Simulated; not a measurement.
**Run report: MnAl15As16, geometry relaxation (part 1 of 3)**

The run: geometry relaxation of MnAl15As16 (defect cell, 32 atoms in the cell). Method and program: DFT PBE, scalar-relativistic, plane waves, PAW, spin-polarised.

The structure derives from a Materials Project entry. It belongs to a series of runs on one base structure; here: Mn on a Al site (a), charge +0, atoms relaxed at the host's cell, started again with a moment of 2 μB. Figures and captions count atoms from 1; the log counts them from 0 in places.

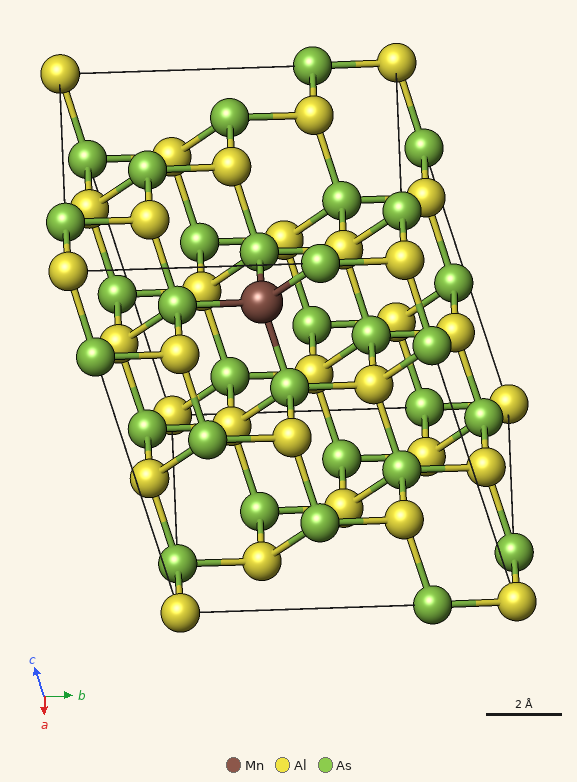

*The input geometry (ball-and-stick view of the cell of the calculation, seen at an oblique angle). An atom can appear more than once, as a periodic image.*

Near neighbours in the periodic cell (some may lie outside the picture): Mn has 4 As at 2.48 Å; Al has 4 As at 2.47 to 2.49 Å; As has 3 Al at 2.47 to 2.48 Å and 1 Mn at 2.48 Å; As has 4 Al at 2.48 to 2.49 Å.

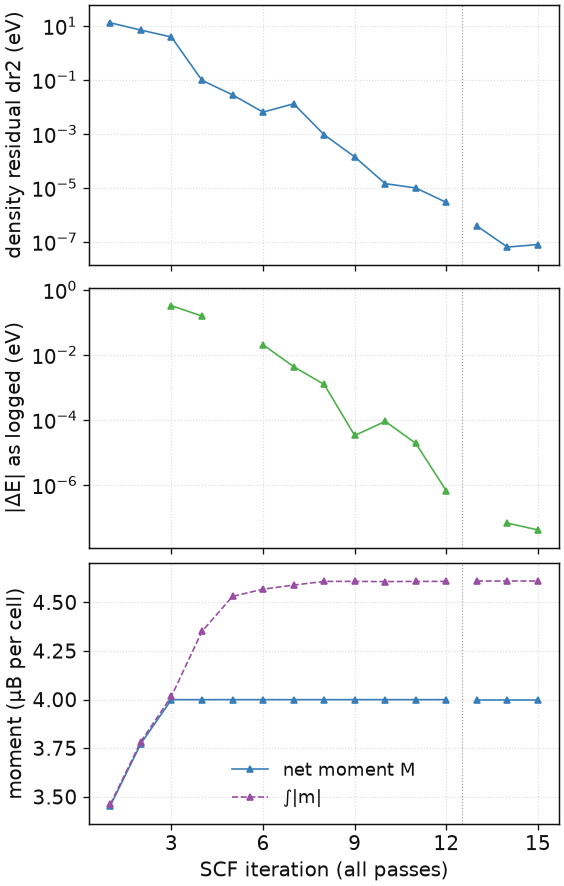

*Convergence of the self-consistent field: density residual dr2, size of the energy change and magnetic moment against the SCF iteration. The dotted lines part the SCF passes of the relaxation: geometry steps, rejected trials and re-solves on a re-selected basis.*

The passes take 12 and 3 iterations. The net moment goes from 3.5 to 4.0 μB per cell.

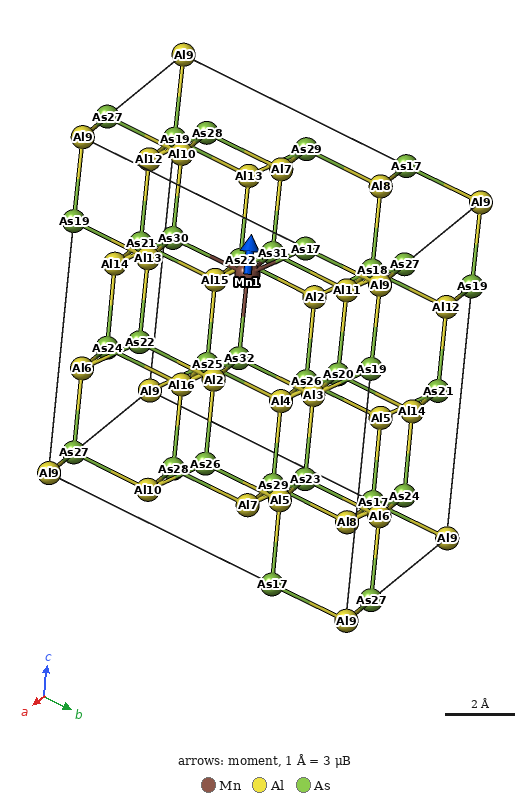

*Magnetic moments of the sites as blue arrows (ball-and-stick view of the cell of the calculation, seen slightly off an axis; atoms are numbered from 1 in the order of the input); small moments hardly show. The run is collinear, so the axis drawn is arbitrary.*

Site moments: Mn1 (3.61 μB). They are counted near the atoms and needn't add up to the moment of the cell.

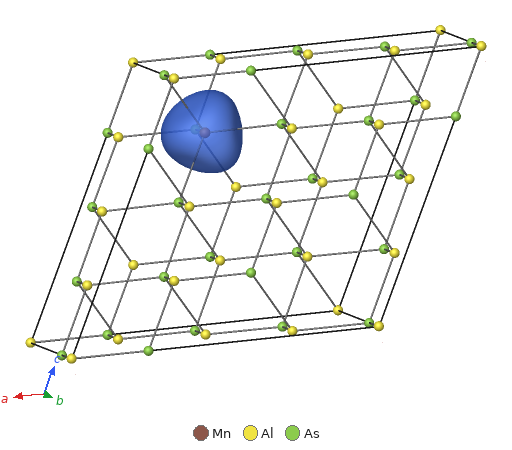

*Isosurfaces of the spin density (up minus down) at +0.04 (blue) and −0.04 e/Å³ (red), seen at an oblique angle. Sticks mark near contacts. The outline is the calculation cell.*

The spin density sits on Mn: +3.6 μB in one cell of 32 atoms: a single local moment. The cell of the calculation (32 atoms) carries 4.0 μB net. The fields are those of the smooth PAW valence density.

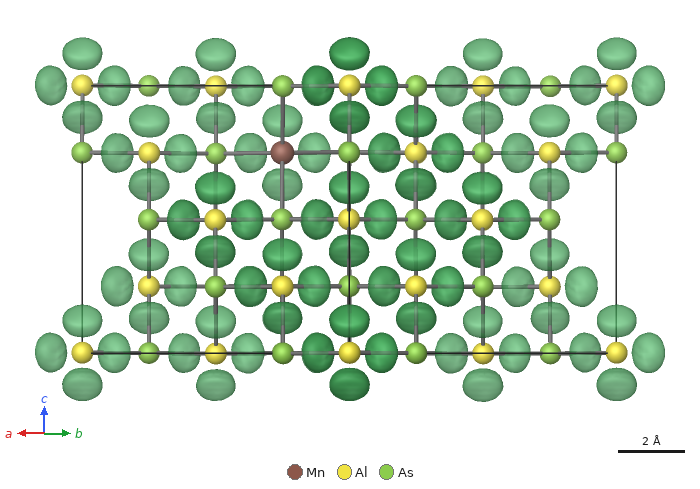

*Isosurface of the ELF at 0.8 (green), seen along [110]. Only the valence region is drawn (cores and ρ < 0.01 e/Å³ removed). Sticks mark near contacts. The outline is the calculation cell.*

Values along the shortest contacts: Mn–As (2.48 Å): the ELF peaks at about 0.75 between the atoms (a covalent bond).

The input and output of the run follow.

### Input file
```yaml
crystal:
  lattice:
    - [-5.727912321, -5.727912321, 5.727912321]
    - [5.727912321, 5.727912321, 5.727912321]
    - [-5.727912321, 5.727912321, -5.727912321]
  atoms:
    - { symbol: Mn, position: [0.7504214851, 0.500113342, 0.7500007094], spin: 2.0 }
    - { symbol: Al, position: [0.0010721652, 0.4999851402, 0.4981070268] }
    - { symbol: Al, position: [0.7510372972, 0.7496763528, 0.5007025212] }
    - { symbol: Al, position: [0.2501324637, 0.4999493123, 0.249878326] }
    - { symbol: Al, position: [-0.0008459507, 0.7500321226, 0.2484328649] }
    - { symbol: Al, position: [0.7500463953, -4.00062e-05, 0.249780009] }
    - { symbol: Al, position: [0.4983421635, 0.5000002623, 0.0008893765] }
    - { symbol: Al, position: [0.248683475, 0.7500917343, -0.0012172374] }
    - { symbol: Al, position: [0.0016474808, 0.0028336737, 0.0015285885] }
    - { symbol: Al, position: [0.7490631098, 0.2499754894, -0.0016354459] }
    - { symbol: Al, position: [0.5009651083, 0.7493711408, 0.7508475338] }
    - { symbol: Al, position: [0.2499163954, -0.0001978181, 0.749780391] }
    - { symbol: Al, position: [-0.0014957975, 0.2499036933, 0.7487190042] }
    - { symbol: Al, position: [0.498976445, -0.0027782758, 0.4987831263] }
    - { symbol: Al, position: [0.2514027974, 0.2504963796, 0.5013901332] }
    - { symbol: Al, position: [0.5015505689, 0.2504018493, 0.2510454885] }
    - { symbol: As, position: [-0.0011720947, 0.7517394582, -0.0014117974] }
    - { symbol: As, position: [0.2502047668, 0.7498653118, 0.7493258557] }
    - { symbol: As, position: [0.0004519834, 0.0006019144, 0.7503444898] }
    - { symbol: As, position: [0.5003094778, 0.7482368253, 0.5000731279] }
    - { symbol: As, position: [0.2499061876, -0.0005578705, 0.4996928994] }
    - { symbol: As, position: [0.0002079712, 0.2500449574, 0.4993907766] }
    - { symbol: As, position: [0.749615298, 0.7498629393, 0.2499077571] }
    - { symbol: As, position: [0.4999326377, -0.0005868187, 0.249771429] }
    - { symbol: As, position: [0.2521503311, 0.2517669399, 0.2518978764] }
    - { symbol: As, position: [-0.0001663053, 0.4999706558, 0.247723034] }
    - { symbol: As, position: [0.7504299544, 0.0005734815, 0.0001878241] }
    - { symbol: As, position: [0.4996074737, 0.2500439385, -4.52437e-05] }
    - { symbol: As, position: [0.2479271654, 0.4999962838, -0.0003956763] }
    - { symbol: As, position: [0.7471745709, 0.2484344294, 0.746908479] }
    - { symbol: As, position: [0.5014874157, 0.4998579697, 0.7528094669] }
    - { symbol: As, position: [0.7528363452, 0.5001369499, 0.5010889393] }
  host:
    lattice:
      - [0.0, 2.8639561605, 2.8639561605]
      - [2.8639561605, 0.0, 2.8639561605]
      - [2.8639561605, 2.8639561605, 0.0]
    atoms:
      - { symbol: Al, position: [0.0, 0.0, 0.0] }
      - { symbol: As, position: [0.75, 0.75, 0.75] }
basis:
  ecutwfc: 420
  xc_grid: 2
kpoints:
  mp_grid: { grid: [2, 2, 2], shift: [0.5, 0.5, 0.5] }
hamiltonian:
  xc: pbe
scf:
  occupations: { method: gaussian, width: 0.01 }
output:
  forces: true
  stress: false
  eigenvalues: true
  populations: true
  charged_corrections:
    defect_position: [0.75, 0.5, 0.75]
    epsilon: [[11.5641, 0.0, 0.0], [0.0, 11.5641, 0.0], [0.0, 0.0, 11.5641]]
  write_density: true
  write_potential: true
  elf: true
  volumetric_format: npy
magnetization:
  spin_polarized: true
relax:
  adjacent_minimum: "off"
  f_tol: 0.025
  max_steps: 45
```

Launch command:
```bash
dft run input.yaml --threads 4 --pin off --max-ram 10240MiB --backend cpu --events-out ev --progress --plain --runs-dir out
```

### The program's output
```
Engine: dft, x86_64-unknown-linux-gnu
Pseudopotentials: kind: paw
Pseudopotential: Mn, paw, valence charge 15, recommended cutoff 420 eV (normal), Mn.paw
Pseudopotential: Al, paw, valence charge 3, recommended cutoff 420 eV (normal), Al.paw
Pseudopotential: As, paw, valence charge 15, recommended cutoff 420 eV (normal), As.paw
Functional definition: PBE
  parameter kappa = 0.804
  parameter beta = 0.06672455060314922
  exchange = pbe_x(kappa = kappa, mu = beta*pi^2/3)
  correlation = pbe_c(beta = beta)
Crystal: 32 atoms, lattice volume = 751.708 Å³
Basis set: ecut = 420 eV, 14771 PW (Γ), exchange–correlation on 144×144×144 points (8 copies of the dense FFT grid, shifted against one another)
Bands: 183, of which v1, the nominal top of the filled ones, is band 150 counted from 1 (149 counted from 0)
Symmetry: 1 space group operations
Space group: P1 (ITA 1), of the structure as read, at distance tolerance 9.1e-5 Å
Magnetic group: BNS 1.1 (UNI 1), of the structure as read, at distance tolerance 9.1e-5 Å
k-points: 4 of 8 (time reversal used)
Non-local potential: Mn, projectors of the file, l = 0: 3, l = 1: 2, l = 2: 3, l = 3: 1
Non-local potential: Al, projectors of the file, l = 0: 2, l = 1: 2, l = 2: 1
Non-local potential: As, projectors of the file, l = 0: 2, l = 1: 2, l = 2: 3, l = 3: 1
PAW form: soft (Blöchl's): semilocal exchange-correlation on the pseudo side does not see the compensation charge
PAW one-centre angular grid: Mn, 590 points (default); XC on 64 Gauss nodes
PAW one-centre angular grid: Al, 110 points (default); XC on 64 Gauss nodes
PAW one-centre angular grid: As, 590 points (default); XC on 64 Gauss nodes
Initial density: superposition of atomic densities (chi_scale 0.1, normalization cell)
Starting moments: Σ|m| = 2 μB on 1 of 32 sites
Initial wavefunctions: pseudopotential atomic-orbital guess
Functional: x = pbe(κ = 0.804, μ = 0.2195149727645171), c = pbe(β = 0.06672455060314922)
SCF iter   1: F=—  HF=-89674.708820 eV  |F-HF|=—  |Δ(HF+E_count)|=         —  Δρ=2.26e-2 (↑2.15e-2 ↓2.26e-2)  dr2=1.34e1  dr2_m=1.04e0  M=3.455 μB ∫|m|=3.462 μB  β_m=0.30  ethr=3.10e-3  ⟨swp⟩=6.0  Hψ=5344  notcnv=0  defer=12
Mixer restart at iter 1: flushing history
preconditioner: auto → Resta (q_TF=auto, 2.341 Å⁻¹)  ε∞=4.6  [insulator: Δε(μ)=0.010 eV  Ē_g=8.155 eV  σ=0.010 eV  W_gap=0.52  n_scr=176 (ndim 8)  ℏωp=15.6 eV  f_vac=0.000  D(μ)=38.19/eV (n_scr^D=368)  ε∞_Penn≈4.6]
spin=Collinear: Resta preconditioning applied to the charge; magnetization (m = ρ↑ − ρ↓) channel mixes plain (no charge-response kernel on spin).
SCF iter   2: F=—  HF=-89673.398868 eV  |F-HF|=—  |Δ(HF+E_count)|=         —  Δρ=1.91e-2 (↑1.91e-2 ↓1.72e-2)  dr2=7.18e0  dr2_m=1.00e0  M=3.774 μB ∫|m|=3.784 μB  β_m=0.30  ethr=3.10e-3  ⟨swp⟩=2.0  Hψ=1711  notcnv=0  defer=145
Mixer restart at iter 2: flushing history
SCF iter   3: F=—  HF=-89673.066873 eV  |F-HF|=—  |Δ(HF+E_count)|=   3.32e-1  Δρ=1.58e-2 (↑1.58e-2 ↓1.44e-2)  dr2=3.99e0  dr2_m=8.44e-1  M=4.000 μB ∫|m|=4.017 μB  β_m=0.58  ethr=2.39e-3  ⟨swp⟩=1.6  Hψ=1482  notcnv=0  defer=211
SCF iter   4: F=—  HF=-89673.225411 eV  |F-HF|=—  |Δ(HF+E_count)|=   1.59e-1  Δρ=3.44e-3 (↑3.23e-3 ↓3.44e-3)  dr2=9.91e-2  dr2_m=5.61e-2  M=4.000 μB ∫|m|=4.351 μB  β_m=0.65  ethr=1.33e-3  ⟨swp⟩=2.6  Hψ=1975  notcnv=0  defer=211
SCF iter   5: F=—  HF=-89673.297817 eV  |F-HF|=—  |Δ(HF+E_count)|=         —  Δρ=2.17e-3 (↑1.08e-3 ↓2.17e-3)  dr2=2.87e-2  dr2_m=1.45e-2  M=4.000 μB ∫|m|=4.531 μB  β_m=0.65  ethr=3.30e-5  ⟨swp⟩=3.6  Hψ=2960  notcnv=0  defer=218
Mixer restart at iter 5: flushing history
SCF iter   6: F=—  HF=-89673.318696 eV  |F-HF|=—  |Δ(HF+E_count)|=   2.09e-2  Δρ=1.33e-3 (↑1.33e-3 ↓9.16e-4)  dr2=6.57e-3  dr2_m=7.22e-3  M=4.000 μB ∫|m|=4.568 μB  β_m=0.82  ethr=9.58e-6  ⟨swp⟩=3.0  Hψ=2750  notcnv=0  defer=218
SCF iter   7: F=—  HF=-89673.323128 eV  |F-HF|=—  |Δ(HF+E_count)|=   4.43e-3  Δρ=7.42e-4 (↑5.84e-4 ↓7.42e-4)  dr2=1.34e-2  dr2_m=2.06e-4  M=4.000 μB ∫|m|=4.589 μB  β_m=0.79  ethr=2.19e-6  ⟨swp⟩=2.6  Hψ=2736  notcnv=0  defer=218
SCF iter   8: F=—  HF=-89673.324388 eV  |F-HF|=—  |Δ(HF+E_count)|=   1.26e-3  Δρ=2.41e-4 (↑2.41e-4 ↓1.27e-4)  dr2=9.54e-4  dr2_m=3.86e-5  M=4.000 μB ∫|m|=4.608 μB  β_m=0.71  ethr=2.19e-6  ⟨swp⟩=2.6  Hψ=2736  notcnv=0  defer=218
SCF iter   9: F=—  HF=-89673.324422 eV  |F-HF|=—  |Δ(HF+E_count)|=   3.39e-5  Δρ=6.25e-5 (↑6.22e-5 ↓6.25e-5)  dr2=1.44e-4  dr2_m=2.84e-6  M=4.000 μB ∫|m|=4.608 μB  β_m=0.81  ethr=3.18e-7  ⟨swp⟩=2.0  Hψ=2795  notcnv=0  defer=218
SCF iter  10: F=—  HF=-89673.324514 eV  |F-HF|=—  |Δ(HF+E_count)|=   9.20e-5  Δρ=1.85e-5 (↑1.51e-5 ↓1.85e-5)  dr2=1.47e-5  dr2_m=1.01e-7  M=4.000 μB ∫|m|=4.607 μB  β_m=0.90  ethr=4.80e-8  ⟨swp⟩=2.0  Hψ=2680  notcnv=0  defer=218
SCF iter  11: F=—  HF=-89673.324533 eV  |F-HF|=—  |Δ(HF+E_count)|=   1.94e-5  Δρ=2.05e-5 (↑2.05e-5 ↓1.41e-5)  dr2=1.02e-5  dr2_m=9.02e-8  M=4.000 μB ∫|m|=4.608 μB  β_m=0.95  ethr=4.88e-9  ⟨swp⟩=2.0  Hψ=2665  notcnv=0  defer=218
SCF iter  12: F=-89673.324531 eV  HF=-89673.324534 eV  |F-HF|=3.03e-6  |Δ(HF+E_count)|=   6.71e-7  Δρ=9.69e-6 (↑9.69e-6 ↓8.66e-6)  dr2=2.96e-6  dr2_m=6.98e-9  M=4.000 μB ∫|m|=4.608 μB  ethr=3.40e-9  ⟨swp⟩=14.5  Hψ=11839  notcnv=0
SCF 1 converged in 12 iterations: F = -89673.324531 eV  dr2 = 2.96e-6
  greatest PAW one-centre occupation: 1.002 electrons in one spin orbital (limit 2), on the Mn atom at site 0 (counted from 0), in its partial waves of l = 1
relax step   1: F+E_penalty+E_count = -89673.32453078 eV  Δ(F+E_penalty+E_count) = +0.000e0 eV  max|allowed force component| = 2.081e-2 eV/Å  Δτ_max = 0.0000 Å  (12 SCF iters, dr2 threshold 1.56e-5 eV, accepted)
Initial density: handed on by an earlier stage of this run
Starting moments: Σ|m| = 2 μB on 1 of 32 sites; this step starts from the density that it was given
Initial wavefunctions: those handed on with the density
iter 1 solved again at ethr=1.33e-10 eV; its pass at ethr=3.10e-3 eV (dr2=3.99e-7 eV) is discarded
```

The PBE relaxation behind this (32 atoms in its input) took 57 s on 4 threads of Intel Xeon 6975P-C (Granite Rapids), with a peak memory of 3.1 GiB. The machine was shared with other jobs. The program was a development build.
